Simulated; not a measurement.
# Magnons of EuGa₂

EuGa₂, hexagonal, space group P6/mmm (No. 191); a = 4.345 Å and c = 4.520 Å. Magnons computed with PBEsol with a Hubbard term (U − J = 6.0 eV on Eu, a chosen value on which the result depends), from exchange couplings between the atomic moments.

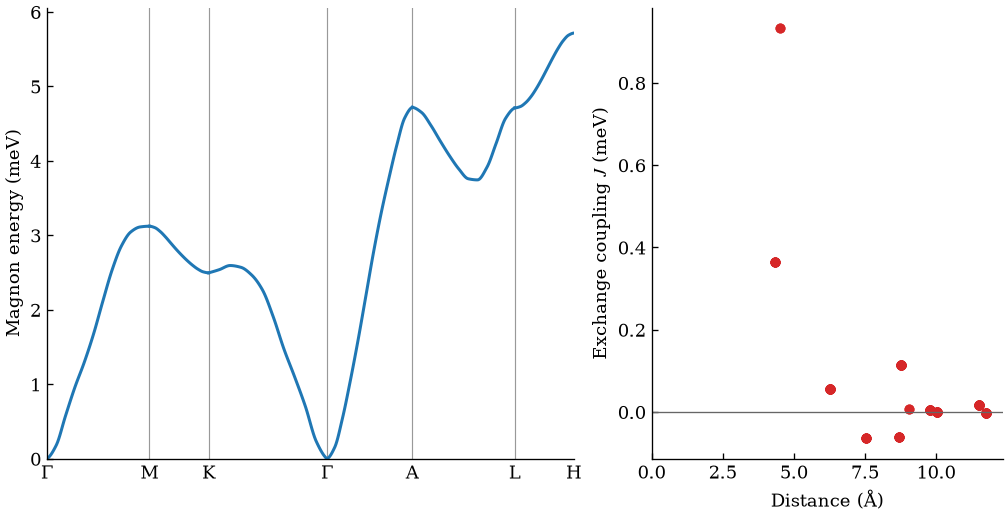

The order computed is ferromagnetic, with moments of 6.97 μB on Eu. Of the magnetic orders that were compared for this material it has the lowest energy; the real crystal may still order differently. The one branch reaches up to 5.7 meV, at H. The right-hand panel shows the strongest couplings. The largest, 0.9 meV between Eu atoms 4.52 Å apart, favours parallel moments. Energies are minus the sum of J e·e′ over all pairs, each counted twice, with unit vectors e. Spin–orbit coupling, which would open a small gap at Γ, and the damping by electron–hole excitations are left out. In a metal that damping can wash out the upper part of the spectrum.

Measured cost: 5.4 min on 4 threads of Arm Neoverse V1, shared host (SCF, exchange couplings and bands, from a saved state, PBEsol+U, spin-polarised, EuGa2, 3 atoms, k-mesh 10×10×10, cutoff 420 eV). The earlier runs whose files it reads are not counted.
